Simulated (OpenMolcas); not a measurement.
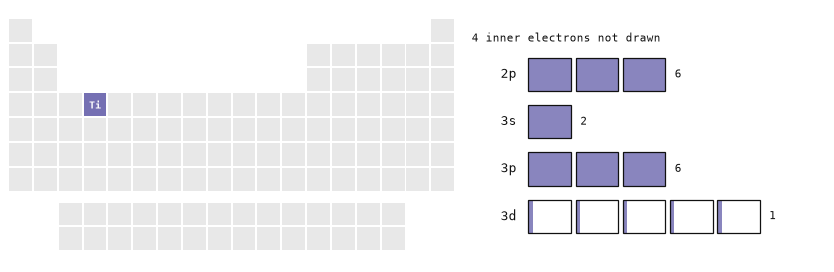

Fig. 1: Left, the place of titanium in the periodic table; right, the outer shells of the leading configuration of the lowest level: a box for each of the 2l + 1 orbitals, shaded by the share of the shell that is filled, with the electron count at the right.

## Run report: Ti³⁺, multiconfigurational calculation

Ti³⁺, among 8 point charges of −1.6 e at 2.14 Å, cube (Oh), whose field is part of the energies. Computed at this level: state-averaged CASSCF, active space 1 electron in the shell 3d, basis ANO-RCC-VDZP, DKH2 scalar Hamiltonian, spin-orbit coupling by RASSI with atomic mean-field integrals (OpenMolcas).

## Results in brief

- outcome: converged
- energy of the lowest spin-free term: −860.58843 hartree
- energy of the lowest spin-orbit level: −860.58847 hartree
- largest spread among components of a term: 0.0 cm⁻¹
- hardware: 1 thread of Arm Neoverse V2, 24 GiB of memory available, shared host
- wall time: 1.3 s

## Remarks

Limits: orbital doublet at a regular site, Jahn-Teller distortion not allowed for; point charges lack covalency, field too small at true ligand charges.

## The input
```
&GATEWAY
Coord
1

Ti 0.0 0.0 0.0
Basis=ANO-RCC-VDZP
Group=XYZ
NoMove
AngMom=0.0 0.0 0.0
AMFI
XField
4 Angstrom 0
1.235530 1.235530 1.235530 -1.600000
1.235530 1.235530 -1.235530 -1.600000
1.235530 -1.235530 1.235530 -1.600000
1.235530 -1.235530 -1.235530 -1.600000
&SEWARD
&RASSCF
FileOrb=start.orb
Symmetry=1
Spin=2
nActEl=1 0 0
Inactive=3 6
Ras2=5 0
CIRoot=5 5 1
SDav=5
CIMx=300
Iter=120 100
PrWF=0.3
OrbListing=Nothing
MaxOrb=0
>>> COPY $Project.JobIph JOB001
&RASSI
NrOfJobIphs=1 5
1 2 3 4 5
IphNames
JOB001
EJob
SpinOrbit
DIPRint=1.0
SOCoupling=1000.0
Subsets=2
Property=9
'ANGMOM' 1 'ANGMOM' 2 'ANGMOM' 3 'MLTPL  1' 1 'MLTPL  1' 2 'MLTPL  1' 3
'AMFI' 1 'AMFI' 2 'AMFI' 3
SOProperty=3
'ANGMOM' 1 'ANGMOM' 2 'ANGMOM' 3
```

The file start.orb holds starting orbitals from an earlier step. A driver script formed the levels outside the program, from RASSI's spin-orbit matrix and the active-space energies, averaged over the components of each term or state.

Launched with:
```bash
OMP_NUM_THREADS=1 MOLCAS_MEM=1689 MOLCAS_PROJECT=a pymolcas a.inp > a.log  # once for each step of the input, in one work folder
```

## The program's output (extracts)
```
--- SEWARD ---
Basis set label: TI.ANO-RCC...5S4P2D1F.

      Electronic valence basis set:
      ------------------
      Associated Effective Charge  22.000000 au
      Associated Actual Charge     22.000000 au
      Nuclear Model: Point charge

      Shell  nPrim  nBasis  Cartesian Spherical Contaminant
         s      21       5        X
         p      15       4        X
         d      10       2                 X
         f       6       1                 X
                  Relativistic Douglas-Kroll-Hess integrals:
                    - DKH order of Hamiltonian: 2
                    - DKH order of Properties : 0
                  Atomic mean-field integrals
--- RASSCF ---
Wave function specifications:
      -----------------------------

      Number of closed shell electrons          18
      Number of electrons in active shells       1
      Max number of holes in RAS1 space          0
      Max nr of electrons in RAS3 space          0
      Number of inactive orbitals                9
      Number of active orbitals                  5
      Number of secondary orbitals              20
      Spin quantum number                      0.5
      State symmetry                             1
Orbital specifications:
      -----------------------

      Symmetry species                           1   2
                                                ag  au
      Frozen orbitals                            0   0
      Inactive orbitals                          3   6
      Active orbitals                            5   0
      RAS1 orbitals                              0   0
      RAS2 orbitals                              5   0
      RAS3 orbitals                              0   0
      Secondary orbitals                         7  13
      Deleted orbitals                           0   0
      Number of basis functions                 15  19
      Number of CSFs                             5
      Number of root(s) required                 5
      Iter CI   SX   CI       RASSCF       Energy    max ROT     max BLB   max BLB  Level Ln srch  Step   QN
          iter iter root      energy       change     param      element    value   shift minimum  type update
 Nr of preliminary CI iterations:   1
        1   1    5    0  -860.50033905    0.00E+00  -1.89E-01*   4  10 2 -2.34E-01*  0.41   0.00    SX    NO
        2   1    5    0  -860.57504329   -7.47E-02* -2.75E-02    5  11 2  4.73E-02*  0.51   0.00    SX    NO
        3   1    5    0  -860.57706435   -2.02E-03* -1.00E-02    5  11 2  7.94E-03*  0.51   0.00    SX    NO
        4   1    4    0  -860.57723331   -1.69E-04* -2.94E-03    5  11 2  2.77E-03*  0.52   0.00    SX    NO
        5   1    4    0  -860.57724939   -1.61E-05* -1.32E-03    6  12 2  8.07E-04*  0.52   1.45    LS   YES
        6   1    4    0  -860.57725112   -1.73E-06*  1.84E-04    6   9 2 -1.30E-04*  0.52   1.01    QN   YES
        7   1    3    0  -860.57725116   -3.51E-08*  6.32E-05    6   9 2 -4.41E-05   0.52   1.38    QN   YES
        8   1    3    0  -860.57725116   -3.10E-09   1.01E-06    3  10 1 -1.62E-06   0.52   1.00    QN   YES
      Convergence after  8 iterations
        9   1    3    0  -860.57725116   -1.59E-12   1.01E-06    5   8 2 -3.49E-07   0.52   1.00    QN   YES
      Natural orbitals and occupation numbers for root  1
      sym 1:   0.000000   1.000000   0.000000   0.000000   0.000000
      Natural orbitals and occupation numbers for root  2
      sym 1:   0.000000   0.000000   0.000000   0.000000   1.000000
      Natural orbitals and occupation numbers for root  3
      sym 1:  -0.000000  -0.000000   1.000000   0.000000  -0.000000
::    RASSCF root number  1 Total energy:   -860.58843363
::    RASSCF root number  2 Total energy:   -860.58843363
::    RASSCF root number  3 Total energy:   -860.56979618
::    RASSCF root number  4 Total energy:   -860.56979618
::    RASSCF root number  5 Total energy:   -860.56979618
--- RASSI ---
SPIN-FREE ENERGIES:
  (Shifted by EMIN (a.u.) =       -860.5884336315)

 SF State       Relative EMIN(au)   Rel lowest level(eV)    D:o, cm**(-1)      L_eff

     1             0.0000000000        0.0000000000              0.0000         2.0
     2             0.0000000000        0.0000000000              0.0000         2.0
     3             0.0186374545        0.5071509734           4090.4485         2.0
     4             0.0186374545        0.5071509734           4090.4485         2.0
     5             0.0186374545        0.5071509734           4090.4485         2.0
     Dipole printing threshold changed to   1.00000000E+00
Eigenvalues of complex Hamiltonian:
   -----------------------------------
  (Shifted by EMIN (a.u.) =       -860.5884336315)

 SO State       Relative EMIN(au)   Rel lowest level(eV)    D:o, cm**(-1)     J-value

     1            -0.0000381365        0.0000000000              0.0000         2.0
     2            -0.0000381365        0.0000000000              0.0000         2.0
     3            -0.0000381365        0.0000000000              0.0000         1.2
     4            -0.0000381365        0.0000000000              0.0000         1.3
     5             0.0183235924        0.4996480972           4029.9337         1.7
     6             0.0183235924        0.4996480972           4029.9337         1.4
     7             0.0183235924        0.4996480972           4029.9337         1.7
     8             0.0183235924        0.4996480972           4029.9337         1.4
     9             0.0193414519        0.5273454676           4253.3280         2.0
    10             0.0193414519        0.5273454676           4253.3280         2.0
Weights of the five most important spin-orbit-free states for each spin-orbit state.

 SO State  Total energy (au)           Spin-free states, spin, and weights
 -------------------------------------------------------------------------------------------------------
    1        -0.000038       2 0.5  0.7743    1 0.5  0.2236    4 0.5  0.0013    5 0.5  0.0006    3 0.5  0.0001
    2        -0.000038       2 0.5  0.7235    1 0.5  0.2744    4 0.5  0.0013    5 0.5  0.0006    3 0.5  0.0001
    3        -0.000038       1 0.5  0.7891    2 0.5  0.2088    3 0.5  0.0013    5 0.5  0.0007    4 0.5  0.0001
    4        -0.000038       1 0.5  0.7086    2 0.5  0.2893    3 0.5  0.0012    5 0.5  0.0008    4 0.5  0.0001
    5         0.018324       5 0.5  0.6580    3 0.5  0.1762    4 0.5  0.1637    2 0.5  0.0018    1 0.5  0.0003
    6         0.018324       4 0.5  0.5016    3 0.5  0.4890    5 0.5  0.0073    1 0.5  0.0018    2 0.5  0.0003
    7         0.018324       5 0.5  0.6580    3 0.5  0.1763    4 0.5  0.1637    2 0.5  0.0018    1 0.5  0.0003
    8         0.018324       4 0.5  0.5016    3 0.5  0.4890    5 0.5  0.0073    1 0.5  0.0018    2 0.5  0.0003
    9         0.019341       3 0.5  0.3333    4 0.5  0.3333    5 0.5  0.3333    2 0.5  0.0000    1 0.5  0.0000
   10         0.019341       3 0.5  0.3333    4 0.5  0.3333    5 0.5  0.3333    2 0.5  0.0000    1 0.5  0.0000
 -------------------------------------------------------------------------------------------------------
```

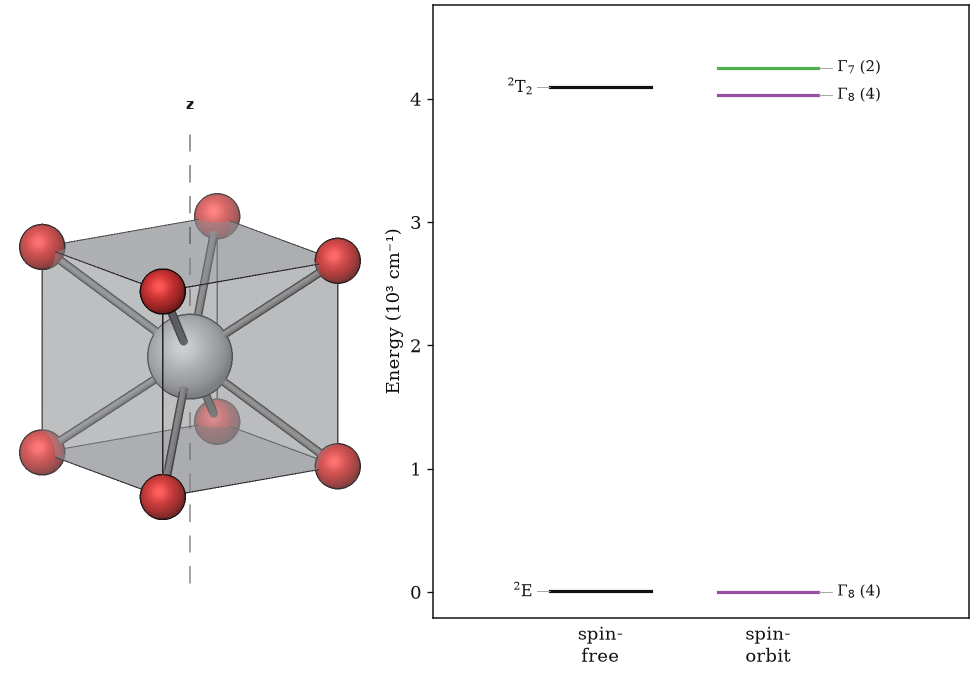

Fig. 2: Ti³⁺ (3d) among 8 point charges of −1.6 e at 2.14 Å, arranged as: cube (Oh), with its levels. Labels give the representation in O, Td, D4 or D3 as the site allows (double group for half-integer spin) where it could be assigned and, in brackets, the degeneracy; spin-free states, where drawn, share the zero of the spin-orbit levels. The ground level is Γ₈, 4-fold degenerate, 100 % from states of spin multiplicity 2. The next level lies at 4,030 cm⁻¹ (Γ₈). The lowest spin-free state is ²E, from the free-ion D term; of the same spin there follows at 4,090 cm⁻¹ (²T₂) above it. A ligand-field fit to the spin-free states gives |10Dq| = 4,090 cm⁻¹.
